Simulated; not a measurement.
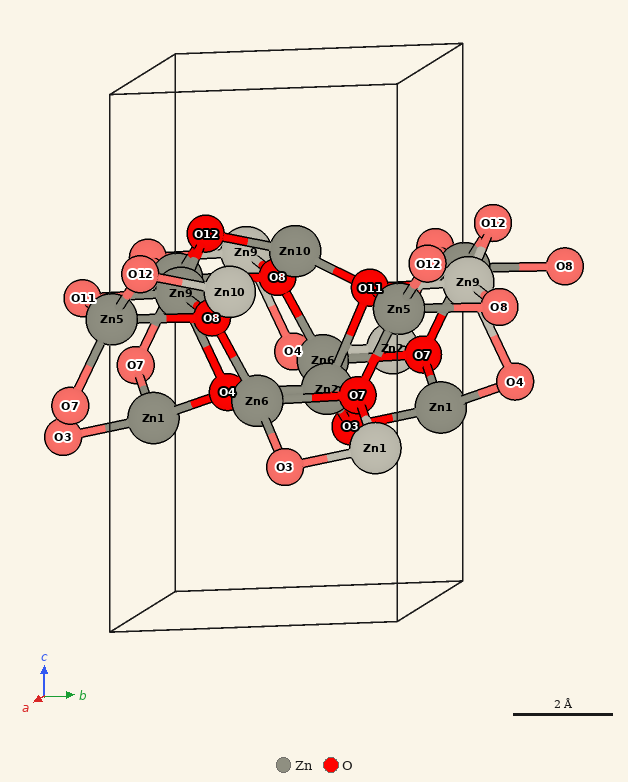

*The structure as given in the input (ball-and-stick view of the cell of the calculation, with the vacuum cut short, seen slightly off an axis; neighbours outside the cell are drawn fainter; atoms are numbered from 1 in the order of the input).*

Near neighbours in the crystal (not all of them lie inside the picture): Zn has 3 O at 1.86 to 1.95 Å; Zn has 4 O at 1.87 to 2.31 Å; O has 3 Zn at 1.87 to 1.97 Å; O has 4 Zn at 1.86 to 2.31 Å.

## Molecular dynamics, with input and output: ZnO (part 1 of 2)

System: ZnO (slab, 12 atoms in the cell).
Method: DFT PBE-D3(BJ), scalar-relativistic, plane waves, PAW, PAW set soft_1, no spin polarisation.

The structure derives from an entry of the Crystallography Open Database. The input holds or restrains some coordinates. It belongs to a series of runs on one base structure; here: dynamics from the start. Figures and captions count atoms from 1; the log counts them from 0 in places.

### The input
```yaml
accuracy: low
crystal:
  lattice:
    - [5.533902, 0.0, 0.0]
    - [-2.766951, 5.34692, 0.0]
    - [0.0, 0.0, 17.392641]
  atoms:
    - { symbol: Zn, position: [0.3333333, 0.0, 0.0574956] }
    - { symbol: Zn, position: [0.57374218, 0.65886256, 0.09551575] }
    - { symbol: O, position: [0.29888663, 0.67775645, 0.03744733] }
    - { symbol: O, position: [0.5735877, 0.31331832, 0.09588272] }
    - { symbol: Zn, position: [0.98009749, 0.00174533, 0.20571379] }
    - { symbol: Zn, position: [0.97472524, 0.50767533, 0.10239307] }
    - { symbol: O, position: [0.97299435, 0.85604168, 0.10469151] }
    - { symbol: O, position: [0.97294289, 0.34946204, 0.20312417] }
    - { symbol: Zn, position: [0.57509538, 0.15075035, 0.21580463] }
    - { symbol: Zn, position: [0.33343854, 0.49311534, 0.24919303] }
    - { symbol: O, position: [0.58194485, 0.80956838, 0.21395868] }
    - { symbol: O, position: [0.30112644, 0.17406882, 0.27250394] }
basis:
  ecutwfc: 420.0
kpoints:
  mp_grid: { grid: [2, 2, 1] }
hamiltonian:
  xc: pbe
  dispersion: d3bj
  pseudopotentials: { kind: paw, paw: { folder: soft_1 } }
scf:
  occupations: { method: fermi_dirac, width: 0.02 }
  lower_state_search: "off"
md:
  timestep: 1
  n_steps: 170
  ensemble: nvt_langevin
  temperature: 700.0
  initial_velocities: maxwell_boltzmann
  seed: 240017
  friction: 0.02
  constraints: [{ sites: [0] }]
```

Hardware: 1 thread of Arm Neoverse V1, 24 GiB of memory available, shared host.

Launch command:
```bash
dft run input.yaml --threads 1 --pin off --max-ram 3072MiB --backend cpu --events-out ev --progress --plain --runs-dir out
```

### What the program printed
```
Warning: md: disabling space-group detection — thermal motion breaks the input geometry's symmetry, so no spatial operation reduces the k-mesh or symmetrises the density; time reversal is kept, so that k and −k are solved as one point where they differ and the mesh holds both, and exact exchange and, on two spinor components, a DFT+U term hold to it where the run has them: on two components no moment then forms, and a state that bears one, which a typed moment (crystal.atoms[].spin; refused beside efield: under a hybrid functional) reaches, can lie lower, under hf by electronvolts; crystal.symmetry.detect: false (a key that needs symmetry detection or time reversal refuses this as the deck is read) with time_reversal: false beside it drops time reversal too
Engine: dft, aarch64-unknown-linux-gnu
Pseudopotentials: kind: paw
Pseudopotential: Zn, paw, valence charge 12, recommended cutoff 420 eV (normal), [file]
Pseudopotential: O, paw, valence charge 6, recommended cutoff 420 eV (normal), [file]
Functional definition: PBE
  parameter kappa = 0.804
  parameter beta = 0.06672455060314922
  exchange = pbe_x(kappa = kappa, mu = beta*pi^2/3)
  correlation = pbe_c(beta = beta)
Crystal: 12 atoms, lattice volume = 514.637 Å³
Basis set: ecut = 420 eV, 10043 PW (Γ), exchange–correlation on 80×90×240 points (8 copies of the dense FFT grid, shifted against one another)
Bands: 66, of which v1, the nominal top of the filled ones, is band 54 counted from 1 (53 counted from 0)
Symmetry: 1 space group operations
k-points: 4
Non-local potential: Zn, projectors of the file, l = 0: 2, l = 1: 2, l = 2: 3, l = 3: 1
Non-local potential: O, projectors of the file, l = 0: 2, l = 1: 2, l = 2: 1
PAW form: soft (Blöchl's): semilocal exchange-correlation on the pseudo side does not see the compensation charge
PAW one-centre angular grid: Zn, 590 points (default); XC on 64 Gauss nodes
PAW one-centre angular grid: O, 110 points (default); XC on 64 Gauss nodes
Initial density: superposition of atomic densities (neutral atoms: chi_scale 0, normalization atom)
Initial wavefunctions: pseudopotential atomic-orbital guess
Functional: x = pbe(κ = 0.804, μ = 0.2195149727645171), c = pbe(β = 0.06672455060314922)
SCF iter   1: F=—  HF=-23330.828377 eV  |F-HF|=—  |Δ(HF+E_count)|=         —  Δρ=8.48e-2  dr2=4.27e1  ethr=3.10e-3  ⟨swp⟩=8.2  Hψ=1312  notcnv=0  defer=4
preconditioner: auto → Resta (q_TF=auto, 2.103 Å⁻¹)  ε∞=3.2  [insulator: Δε(μ)=2.673 eV  Ē_g=11.584 eV  σ=0.020 eV  W_gap=1.00  n_scr=68 (ndim 8)  ℏωp=17.0 eV  f_vac=0.645  D(μ)=0.00/eV (n_scr^D=0)  ε∞_Penn≈3.2  vacuum switching on, ρ_ref=9.7e-3 e/Å³]
SCF iter   2: F=—  HF=-23320.246307 eV  |F-HF|=—  |Δ(HF+E_count)|=    1.06e1  Δρ=4.45e-2  dr2=4.39e0  ethr=3.10e-3  ⟨swp⟩=4.0  Hψ=659  notcnv=0  defer=24
SCF iter   3: F=—  HF=-23319.286912 eV  |F-HF|=—  |Δ(HF+E_count)|=   9.59e-1  Δρ=1.37e-2  dr2=7.40e-1  ethr=3.10e-3  ⟨swp⟩=2.0  Hψ=536  notcnv=0  defer=24
SCF iter   4: F=—  HF=-23319.227755 eV  |F-HF|=—  |Δ(HF+E_count)|=   5.92e-2  Δρ=1.03e-2  dr2=3.46e-1  ethr=6.85e-4  ⟨swp⟩=3.2  Hψ=524  notcnv=0  defer=24
SCF iter   5: F=—  HF=-23319.127749 eV  |F-HF|=—  |Δ(HF+E_count)|=   1.00e-1  Δρ=1.82e-3  dr2=1.28e-2  ethr=3.21e-4  ⟨swp⟩=2.5  Hψ=474  notcnv=0  defer=24
SCF iter   6: F=—  HF=-23319.128421 eV  |F-HF|=—  |Δ(HF+E_count)|=   6.72e-4  Δρ=1.18e-3  dr2=6.28e-3  ethr=1.19e-5  ⟨swp⟩=2.2  Hψ=505  notcnv=0  defer=24
SCF iter   7: F=—  HF=-23319.127724 eV  |F-HF|=—  |Δ(HF+E_count)|=   6.96e-4  Δρ=3.65e-4  dr2=1.11e-3  ethr=5.82e-6  ⟨swp⟩=2.0  Hψ=425  notcnv=0  defer=24
SCF iter   8: F=—  HF=-23319.127603 eV  |F-HF|=—  |Δ(HF+E_count)|=   1.21e-4  Δρ=1.58e-4  dr2=8.00e-5  ethr=1.03e-6  ⟨swp⟩=2.0  Hψ=440  notcnv=0  defer=24
SCF iter   9: F=—  HF=-23319.127763 eV  |F-HF|=—  |Δ(HF+E_count)|=   1.59e-4  Δρ=1.70e-4  dr2=1.25e-4  ethr=7.41e-8  ⟨swp⟩=2.0  Hψ=462  notcnv=0  defer=24
SCF iter  10: F=—  HF=-23319.127735 eV  |F-HF|=—  |Δ(HF+E_count)|=   2.72e-5  Δρ=1.18e-5  dr2=4.38e-7  ethr=7.41e-8  ⟨swp⟩=2.0  Hψ=456  notcnv=0  defer=24
SCF iter  11: F=—  HF=-23319.127783 eV  |F-HF|=—  |Δ(HF+E_count)|=   4.81e-5  Δρ=9.14e-6  dr2=2.57e-7  ethr=4.06e-10  ⟨swp⟩=2.0  Hψ=459  notcnv=0  defer=24
SCF iter  12: F=—  HF=-23319.127783 eV  |F-HF|=—  |Δ(HF+E_count)|=   8.75e-8  Δρ=2.70e-6  dr2=2.24e-8  ethr=2.38e-10  ⟨swp⟩=2.0  Hψ=432  notcnv=0  defer=24
SCF iter  13: F=-23319.127783 eV  HF=-23319.127783 eV  |F-HF|=1.55e-9  |Δ(HF+E_count)|=   2.22e-8  Δρ=1.19e-6  dr2=5.67e-9  ethr=1.11e-11  ⟨swp⟩=5.0  Hψ=1107  notcnv=0
SCF 1 converged in 13 iterations: F = -23319.127783 eV  dr2 = 5.67e-9
  greatest PAW one-centre occupation: 0.989 electrons in one spin orbital (limit 2), on the Zn atom at site 1 (counted from 0), in its partial waves of l = 2
md step     0: t =     0.00 fs  T =   700.0 K  F+E_penalty+E_count = -23319.12778342 eV  E_kin = 0.995302 eV  (13 SCF iters)
Initial density: handed on by an earlier stage of this run
Initial wavefunctions: those handed on with the density
iter 1 solved again at ethr=3.77e-6 eV; its pass at ethr=3.10e-3 eV (dr2=4.07e-3 eV) is discarded
SCF iter   1: F=—  HF=-23319.119155 eV  |F-HF|=—  |Δ(HF+E_count)|=         —  Δρ=7.50e-4  dr2=3.91e-3  ethr=3.77e-6  ⟨swp⟩=4.2  Hψ=1376  notcnv=0
preconditioner: auto → Resta (q_TF=auto, 2.103 Å⁻¹)  ε∞=3.3  [insulator: Δε(μ)=1.545 eV  Ē_g=11.153 eV  σ=0.020 eV  W_gap=1.00  n_scr=68 (ndim 8)  ℏωp=17.0 eV  f_vac=0.667  D(μ)=0.00/eV (n_scr^D=0)  ε∞_Penn≈3.3  vacuum switching on, ρ_ref=9.0e-3 e/Å³]
SCF iter   2: F=—  HF=-23319.118084 eV  |F-HF|=—  |Δ(HF+E_count)|=   1.07e-3  Δρ=3.88e-4  dr2=8.76e-4  ethr=3.62e-6  ⟨swp⟩=2.0  Hψ=353  notcnv=0
SCF iter   3: F=—  HF=-23319.117921 eV  |F-HF|=—  |Δ(HF+E_count)|=   1.63e-4  Δρ=3.11e-4  dr2=4.53e-4  ethr=8.11e-7  ⟨swp⟩=2.0  Hψ=475  notcnv=0
SCF iter   4: F=—  HF=-23319.117834 eV  |F-HF|=—  |Δ(HF+E_count)|=   8.67e-5  Δρ=5.99e-5  dr2=1.36e-5  ethr=4.19e-7  ⟨swp⟩=2.0  Hψ=430  notcnv=0
SCF iter   5: F=—  HF=-23319.117941 eV  |F-HF|=—  |Δ(HF+E_count)|=   1.07e-4  Δρ=3.42e-5  dr2=4.86e-6  ethr=1.26e-8  ⟨swp⟩=2.0  Hψ=477  notcnv=0
SCF iter   6: F=—  HF=-23319.117990 eV  |F-HF|=—  |Δ(HF+E_count)|=   4.90e-5  Δρ=9.03e-6  dr2=3.53e-7  ethr=4.50e-9  ⟨swp⟩=2.0  Hψ=476  notcnv=0
SCF iter   7: F=—  HF=-23319.117990 eV  |F-HF|=—  |Δ(HF+E_count)|=   1.12e-8  Δρ=3.72e-6  dr2=6.11e-8  ethr=3.26e-10  ⟨swp⟩=2.0  Hψ=474  notcnv=0
SCF iter   8: F=—  HF=-23319.117990 eV  |F-HF|=—  |Δ(HF+E_count)|=   3.00e-8  Δρ=1.58e-6  dr2=1.28e-8  ethr=1.11e-11  ⟨swp⟩=5.0  Hψ=1120  notcnv=0
SCF iter   9: F=-23319.117990 eV  HF=-23319.117990 eV  |F-HF|=5.17e-10  |Δ(HF+E_count)|=   2.13e-9  Δρ=6.84e-7  dr2=1.97e-9  ethr=1.11e-11  ⟨swp⟩=4.2  Hψ=916  notcnv=0
SCF 2 converged in 9 iterations: F = -23319.117990 eV  dr2 = 1.97e-9
md step     1: t =     1.00 fs  T =   744.4 K  F+E_penalty+E_count = -23319.11799008 eV  E_kin = 1.058474 eV  (9 SCF iters)
[... from here on the SCF iterations and repeated set-up lines of each step are left out, up to the last step ...]
md step     2: t =     2.00 fs  T =   684.9 K  F+E_penalty+E_count = -23319.10218532 eV  E_kin = 0.973864 eV  (9 SCF iters)
md step     3: t =     3.00 fs  T =   696.9 K  F+E_penalty+E_count = -23319.08159742 eV  E_kin = 0.990877 eV  (8 SCF iters)
md step     4: t =     4.00 fs  T =   696.3 K  F+E_penalty+E_count = -23319.05592387 eV  E_kin = 0.990025 eV  (8 SCF iters)
md step     5: t =     5.00 fs  T =   617.4 K  F+E_penalty+E_count = -23319.02753664 eV  E_kin = 0.877892 eV  (6 SCF iters)
md step     6: t =     6.00 fs  T =   530.4 K  F+E_penalty+E_count = -23318.99859622 eV  E_kin = 0.754127 eV  (6 SCF iters)
md step     7: t =     7.00 fs  T =   483.4 K  F+E_penalty+E_count = -23318.96954759 eV  E_kin = 0.687314 eV  (6 SCF iters)
md step     8: t =     8.00 fs  T =   516.6 K  F+E_penalty+E_count = -23318.94121121 eV  E_kin = 0.734491 eV  (7 SCF iters)
md step     9: t =     9.00 fs  T =   542.2 K  F+E_penalty+E_count = -23318.91361557 eV  E_kin = 0.770995 eV  (6 SCF iters)
md step    10: t =    10.00 fs  T =   523.0 K  F+E_penalty+E_count = -23318.88724123 eV  E_kin = 0.743670 eV  (8 SCF iters)
md step    11: t =    11.00 fs  T =   566.9 K  F+E_penalty+E_count = -23318.86138623 eV  E_kin = 0.805986 eV  (6 SCF iters)
md step    12: t =    12.00 fs  T =   599.2 K  F+E_penalty+E_count = -23318.83221375 eV  E_kin = 0.851990 eV  (5 SCF iters)
md step    13: t =    13.00 fs  T =   620.8 K  F+E_penalty+E_count = -23318.79732032 eV  E_kin = 0.882749 eV  (6 SCF iters)
md step    14: t =    14.00 fs  T =   667.6 K  F+E_penalty+E_count = -23318.75594874 eV  E_kin = 0.949263 eV  (6 SCF iters)
md step    15: t =    15.00 fs  T =   664.1 K  F+E_penalty+E_count = -23318.70960210 eV  E_kin = 0.944245 eV  (6 SCF iters)
md step    16: t =    16.00 fs  T =   625.9 K  F+E_penalty+E_count = -23318.66728115 eV  E_kin = 0.889878 eV  (6 SCF iters)
md step    17: t =    17.00 fs  T =   625.6 K  F+E_penalty+E_count = -23318.62945756 eV  E_kin = 0.889584 eV  (7 SCF iters)
md step    18: t =    18.00 fs  T =   481.2 K  F+E_penalty+E_count = -23318.59336846 eV  E_kin = 0.684269 eV  (5 SCF iters)
md step    19: t =    19.00 fs  T =   448.8 K  F+E_penalty+E_count = -23318.56612612 eV  E_kin = 0.638118 eV  (6 SCF iters)
md step    20: t =    20.00 fs  T =   495.1 K  F+E_penalty+E_count = -23318.54315092 eV  E_kin = 0.703913 eV  (8 SCF iters)
md step    21: t =    21.00 fs  T =   460.2 K  F+E_penalty+E_count = -23318.51933418 eV  E_kin = 0.654319 eV  (6 SCF iters)
md step    22: t =    22.00 fs  T =   476.8 K  F+E_penalty+E_count = -23318.49603697 eV  E_kin = 0.677963 eV  (7 SCF iters)
md step    23: t =    23.00 fs  T =   451.4 K  F+E_penalty+E_count = -23318.47705229 eV  E_kin = 0.641768 eV  (6 SCF iters)
md step    24: t =    24.00 fs  T =   411.7 K  F+E_penalty+E_count = -23318.47104032 eV  E_kin = 0.585406 eV  (7 SCF iters)
md step    25: t =    25.00 fs  T =   356.8 K  F+E_penalty+E_count = -23318.47879965 eV  E_kin = 0.507353 eV  (6 SCF iters)
md step    26: t =    26.00 fs  T =   413.1 K  F+E_penalty+E_count = -23318.49536873 eV  E_kin = 0.587299 eV  (6 SCF iters)
md step    27: t =    27.00 fs  T =   397.8 K  F+E_penalty+E_count = -23318.51853894 eV  E_kin = 0.565584 eV  (6 SCF iters)
md step    28: t =    28.00 fs  T =   399.6 K  F+E_penalty+E_count = -23318.54842324 eV  E_kin = 0.568189 eV  (6 SCF iters)
md step    29: t =    29.00 fs  T =   403.4 K  F+E_penalty+E_count = -23318.58659300 eV  E_kin = 0.573645 eV  (7 SCF iters)
md step    30: t =    30.00 fs  T =   465.6 K  F+E_penalty+E_count = -23318.63038013 eV  E_kin = 0.662027 eV  (8 SCF iters)
md step    31: t =    31.00 fs  T =   486.6 K  F+E_penalty+E_count = -23318.67514748 eV  E_kin = 0.691878 eV  (6 SCF iters)
md step    32: t =    32.00 fs  T =   474.2 K  F+E_penalty+E_count = -23318.71725837 eV  E_kin = 0.674274 eV  (6 SCF iters)
md step    33: t =    33.00 fs  T =   558.4 K  F+E_penalty+E_count = -23318.75717171 eV  E_kin = 0.793960 eV  (6 SCF iters)
md step    34: t =    34.00 fs  T =   549.0 K  F+E_penalty+E_count = -23318.79204337 eV  E_kin = 0.780630 eV  (6 SCF iters)
md step    35: t =    35.00 fs  T =   575.4 K  F+E_penalty+E_count = -23318.81746747 eV  E_kin = 0.818091 eV  (6 SCF iters)
md step    36: t =    36.00 fs  T =   579.2 K  F+E_penalty+E_count = -23318.83356517 eV  E_kin = 0.823551 eV  (7 SCF iters)
md step    37: t =    37.00 fs  T =   583.4 K  F+E_penalty+E_count = -23318.83982543 eV  E_kin = 0.829584 eV  (6 SCF iters)
md step    38: t =    38.00 fs  T =   564.2 K  F+E_penalty+E_count = -23318.83629975 eV  E_kin = 0.802200 eV  (6 SCF iters)
md step    39: t =    39.00 fs  T =   581.3 K  F+E_penalty+E_count = -23318.82570652 eV  E_kin = 0.826561 eV  (5 SCF iters)
md step    40: t =    40.00 fs  T =   506.8 K  F+E_penalty+E_count = -23318.81012634 eV  E_kin = 0.720549 eV  (8 SCF iters)
md step    41: t =    41.00 fs  T =   603.2 K  F+E_penalty+E_count = -23318.78761582 eV  E_kin = 0.857623 eV  (6 SCF iters)
md step    42: t =    42.00 fs  T =   584.2 K  F+E_penalty+E_count = -23318.75949853 eV  E_kin = 0.830708 eV  (6 SCF iters)
md step    43: t =    43.00 fs  T =   592.5 K  F+E_penalty+E_count = -23318.72931238 eV  E_kin = 0.842396 eV  (6 SCF iters)
md step    44: t =    44.00 fs  T =   630.1 K  F+E_penalty+E_count = -23318.69237079 eV  E_kin = 0.895942 eV  (6 SCF iters)
md step    45: t =    45.00 fs  T =   610.7 K  F+E_penalty+E_count = -23318.64738812 eV  E_kin = 0.868271 eV  (7 SCF iters)
md step    46: t =    46.00 fs  T =   542.0 K  F+E_penalty+E_count = -23318.59887581 eV  E_kin = 0.770624 eV  (6 SCF iters)
md step    47: t =    47.00 fs  T =   600.4 K  F+E_penalty+E_count = -23318.54821238 eV  E_kin = 0.853681 eV  (6 SCF iters)
md step    48: t =    48.00 fs  T =   643.9 K  F+E_penalty+E_count = -23318.49059743 eV  E_kin = 0.915500 eV  (7 SCF iters)
md step    49: t =    49.00 fs  T =   625.2 K  F+E_penalty+E_count = -23318.42979119 eV  E_kin = 0.888905 eV  (6 SCF iters)
md step    50: t =    50.00 fs  T =   571.9 K  F+E_penalty+E_count = -23318.37251194 eV  E_kin = 0.813183 eV  (8 SCF iters)
md step    51: t =    51.00 fs  T =   522.5 K  F+E_penalty+E_count = -23318.32463148 eV  E_kin = 0.742928 eV  (7 SCF iters)
md step    52: t =    52.00 fs  T =   431.8 K  F+E_penalty+E_count = -23318.28824501 eV  E_kin = 0.613917 eV  (6 SCF iters)
md step    53: t =    53.00 fs  T =   401.5 K  F+E_penalty+E_count = -23318.26404788 eV  E_kin = 0.570815 eV  (6 SCF iters)
md step    54: t =    54.00 fs  T =   394.3 K  F+E_penalty+E_count = -23318.25395287 eV  E_kin = 0.560571 eV  (6 SCF iters)
md step    55: t =    55.00 fs  T =   431.0 K  F+E_penalty+E_count = -23318.25687167 eV  E_kin = 0.612849 eV  (7 SCF iters)
md step    56: t =    56.00 fs  T =   501.2 K  F+E_penalty+E_count = -23318.26738614 eV  E_kin = 0.712623 eV  (6 SCF iters)
md step    57: t =    57.00 fs  T =   467.9 K  F+E_penalty+E_count = -23318.28407549 eV  E_kin = 0.665224 eV  (6 SCF iters)
md step    58: t =    58.00 fs  T =   549.5 K  F+E_penalty+E_count = -23318.31386398 eV  E_kin = 0.781255 eV  (7 SCF iters)
```

The PBE-D3(BJ) dynamics run behind this (12 atoms in its input) needed 21 min (wall time) on one thread of Arm Neoverse V1. The machine was shared, and the program was a development build.
